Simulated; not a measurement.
**SiH$_{4}$: geometry relaxation**

SiH$_{4}$, computed with RKS PBE0-D4/def2-TZVP.

Figures and captions count atoms from 1; the log counts them from 0 in places.

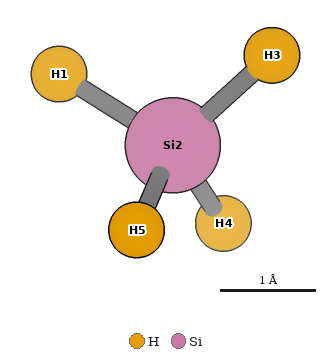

Fig. 1: The starting structure (ball-and-stick view, seen at a tilt; atoms are numbered from 1 in the order of the input). Bond lengths as drawn: H–Si 1.48 to 1.49 Å.

**Input file**
```yaml
crystal:
  periodic: [false, false, false]
  atoms:
    - {symbol: H, position_ang: [1.946021, -0.192149, -1.594174]}
    - {symbol: Si, position_ang: [0.732683, -0.033609, -2.433507]}
    - {symbol: H, position_ang: [-0.258294, 0.821546, -1.733910]}
    - {symbol: H, position_ang: [0.137038, -1.363180, -2.715776]}
    - {symbol: H, position_ang: [1.109816, 0.616185, -3.716177]}
basis:
  gaussian: {orbitals: def2-TZVP}
hamiltonian: {xc: pbe0, dispersion: d4}
relax: {f_tol: 0.005, max_steps: 200}
```

Launch command:
```bash
dft run in.yaml --threads 8 --pin off --events-out ev --progress --plain --max-ram 19148MiB
```

**What the program printed**
```
Functional definition: PBE0
  name "PBE0"
  cite "Adamo & Barone, J. Chem. Phys. 110, 6158 (1999) doi:10.1063/1.478522"
  cite "Perdew, Burke & Ernzerhof, Phys. Rev. Lett. 77, 3865 (1996) doi:10.1103/PhysRevLett.77.3865"
  parent pbe
  parameter a = 0.25
  parameter kappa = 0.804
  parameter beta = 0.06672455060314922
  exchange = (1 - a)*pbe_x(kappa = kappa, mu = beta*pi^2/3) + a*exact_x
  correlation = pbe_c(beta = beta)
444 factors; their error is unknown
mean field evaluation 1: about -7938.7871 eV, gradient 8.5e0 eV
mean field evaluation 2: about -7939.0062 eV, gradient 3.9e0 eV
mean field evaluation 4: about -7939.0507 eV, gradient 8.0e-2 eV
mean field evaluation 8: about -7939.0849 eV, gradient 4.9e-4 eV
mean field -7939.08493142 eV, -291.7559899245 hartree, gradient 1.6e-5 eV, S^2 0.000000; 0 other end points of the search recorded, 0 dependent functions left out
the calculation of the forces begins
reference -7939.08495771 eV, -291.7559908909 hartree; 9, 9 occupied and 52, 52 virtual orbitals, 444 factors
relax step   1: F+E_penalty+E_count = -7939.11951274 eV  Δ(F+E_penalty+E_count) = +0.000e0 eV  max|allowed force component| = 9.482e-2 eV/Å  Δτ_max = 0.0000 Å  (18 SCF iters, accepted)
these checks for a lower state are left out or cut short: starts, cluster_reference, orbital_swaps, neighbouring_geometries, increment
444 factors; their error is unknown
mean field evaluation 16: about -7939.0854 eV, gradient 2.8e-5 eV
mean field -7939.08537281 eV, -291.7560061453 hartree, gradient 2.8e-5 eV, S^2 0.000000; 0 other end points of the search recorded, 0 dependent functions left out
the calculation of the forces begins
reference -7939.08539911 eV, -291.7560071118 hartree; 9, 9 occupied and 52, 52 virtual orbitals, 444 factors
relax step   2: F+E_penalty+E_count = -7939.11995425 eV  Δ(F+E_penalty+E_count) = -4.415e-4 eV  max|allowed force component| = 1.400e-2 eV/Å  Δτ_max = 0.0072 Å  (20 SCF iters, accepted)
these checks for a lower state are left out or cut short: starts, cluster_reference, orbital_swaps, neighbouring_geometries, increment
444 factors; their error is unknown
mean field -7939.08540050 eV, -291.7560071631 hartree, gradient 5.1e-5 eV, S^2 0.000000; 0 other end points of the search recorded, 0 dependent functions left out
the calculation of the forces begins
reference -7939.08542680 eV, -291.7560081296 hartree; 9, 9 occupied and 52, 52 virtual orbitals, 444 factors
relax step   3: F+E_penalty+E_count = -7939.11998192 eV  Δ(F+E_penalty+E_count) = -2.767e-5 eV  max|allowed force component| = 1.618e-4 eV/Å  Δτ_max = 0.0018 Å  (14 SCF iters, accepted)
```

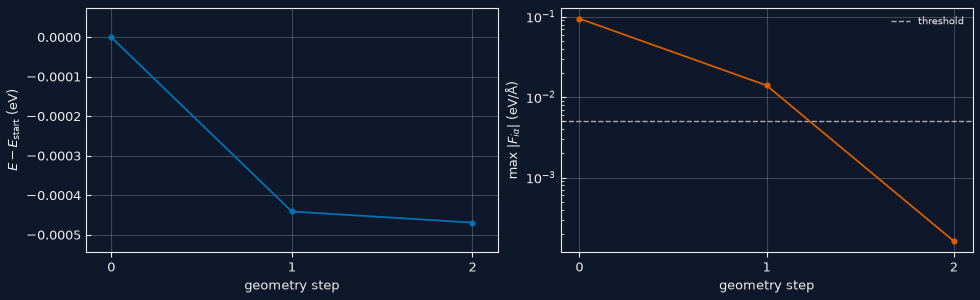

Fig. 2: Progress of the relaxation, step by step (the first geometry is step 0 here and step 1 in the log). The atom that moves furthest after the best rigid fit is Si2 (0.006 Å). By element the largest moves are Si 0.006 Å, H 0.006 Å. The energy falls by next to nothing (0.0 eV) in 2 geometry steps. Largest force component: 0.095 eV/Å at the start, 0.00016 eV/Å at the end. (Atoms are counted from 1 in the order of the input.)

```
444 factors; their error is unknown
mean field -7939.08540050 eV, -291.7560071631 hartree, gradient 5.1e-5 eV, S^2 0.000000; 1 other end points of the search recorded, 0 dependent functions left out
the calculation of the forces begins
reference -7939.08542680 eV, -291.7560081296 hartree; 9, 9 occupied and 52, 52 virtual orbitals, 444 factors
Total energy: -7939.12000822 eV, -291.7572789734 hartree
Atom 0 at     1.941893    -0.193251    -1.591652 Å, force     0.000140     0.000031    -0.000034 eV/Å
Atom 1 at     0.733455    -0.030230    -2.438725 Å, force    -0.000007    -0.000045     0.000061 eV/Å
Atom 2 at    -0.257208     0.818330    -1.729522 Å, force    -0.000042     0.000104    -0.000093 eV/Å
Atom 3 at     0.137872    -1.362362    -2.712840 Å, force    -0.000036    -0.000054    -0.000096 eV/Å
Atom 4 at     1.111253     0.616306    -3.720804 Å, force    -0.000055    -0.000035     0.000162 eV/Å
Dipole moment:     0.000002     0.000011    -0.000016 e Å
```

**Trajectory as extended XYZ (Å, eV, eV/Å), 3 frames, from step=1 to step=3**
```
5
Properties=species:S:1:pos:R:3:forces:R:3 step=1 energy=-7939.11951
H     1.9460   -0.1921   -1.5942   -0.0053  -0.0126   0.0275
Si    0.7327   -0.0336   -2.4335    0.0152   0.0587  -0.0948
H    -0.2583    0.8215   -1.7339   -0.0036  -0.0136   0.0306
H     0.1370   -1.3632   -2.7158   -0.0032  -0.0143   0.0195
H     1.1098    0.6162   -3.7162   -0.0031  -0.0181   0.0173
5
Properties=species:S:1:pos:R:3:forces:R:3 step=2 energy=-7939.11995
H     1.9406   -0.1936   -1.5912    0.0086   0.0019  -0.0007
Si    0.7336   -0.0297   -2.4395    0.0006   0.0014  -0.0029
H    -0.2569    0.8174   -1.7285   -0.0022   0.0058  -0.0044
H     0.1382   -1.3620   -2.7119   -0.0024  -0.0039  -0.0059
H     1.1118    0.6167   -3.7224   -0.0046  -0.0050   0.0140
5
Properties=species:S:1:pos:R:3:forces:R:3 step=3 energy=-7939.11998
H     1.9419   -0.1933   -1.5917    0.0001   0.0000   0.0000
Si    0.7335   -0.0302   -2.4387    0.0000   0.0000   0.0001
H    -0.2572    0.8183   -1.7295    0.0000   0.0001  -0.0001
H     0.1379   -1.3624   -2.7128    0.0000  -0.0001  -0.0001
H     1.1113    0.6163   -3.7208   -0.0001   0.0000   0.0002
```

**Key numbers**

| quantity | value |
| --- | --- |
| outcome | converged |
| total energy | −7939.1200 eV |
| mean-field energy | −7939.0854 eV |
| dispersion energy | −0.0346 eV |
| SCF solution under orbital rotations | stable |
| largest force (length of the vector) at the end | under 0.001 eV/Å |
| dipole moment | 0.00 D |
| hardware | 8 threads of Arm Neoverse V1, 23 GiB of memory available, shared host |
| wall time | 0.7 s (CPU time 3.2 s) |
| peak memory | 0.67 GiB |
